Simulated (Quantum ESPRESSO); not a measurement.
# NiI₂: moments and energy under compression and expansion

NiI₂, trigonal, space group R3̄m (No. 166), with a = 3.903 Å and c = 19.670 Å. Three magnetic states were followed over a range of volumes, computed with PBE+U in Quantum ESPRESSO (a plane-wave cutoff of 544 eV and 6 × 6 × 6 k-points), with U = 6 eV on Ni d; the cell was scaled and nothing relaxed.

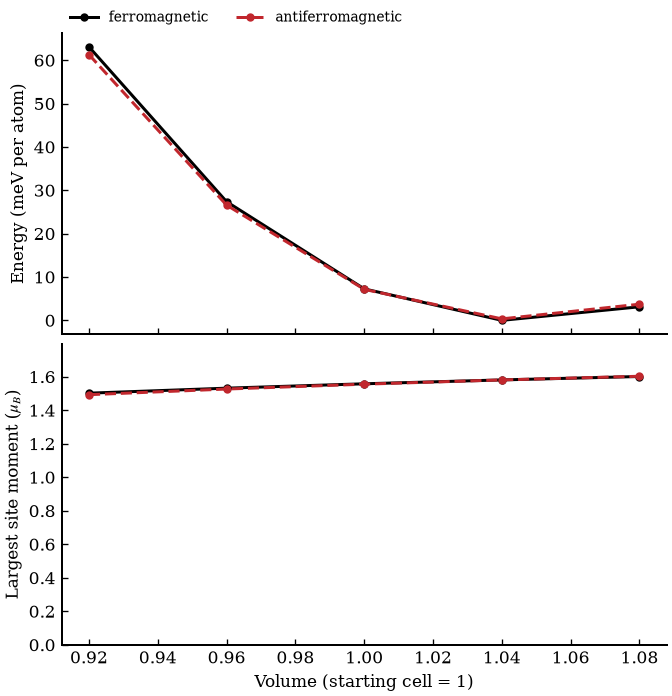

In the antiferromagnetic state 4 of 6 magnetic neighbours at 3.90 Å are antiparallel. The lowest state changes with volume, from antiferromagnetic in small cells to ferromagnetic in large ones; the curves cross between 1.00 and 1.04. In the antiferromagnetic state the largest moment grows from 1.49 to 1.60 μB as the cell expands from 0.92 to 1.08. A run without spin lies far above, by 477 meV per atom in the starting cell, and isn't drawn. The real crystal takes a spiral order below about 59 K (PMC11481216), which collinear runs can't give.

Measured cost of this study's runs, whether or not they are used above (Quantum ESPRESSO's pw.x, SCF, NiI2, cutoff 544.2 eV), all on 4 MPI ranks of Arm Neoverse V1, shared host:

| level | atoms | k-mesh | runs | wall time |
| --- | --- | --- | --- | --- |
| PBE+U, spin-polarised | 3 | 6×6×6 | 5 | 93 to 98 s each |
| PBE+U, spin-polarised | 6 | 6×6×3 | 5 | 7.8 to 8.5 min each |
| PBE+U | 3 | 6×6×6 | 5 | 44 to 48 s each |

[This study's Quantum ESPRESSO runs used version 7.5.]
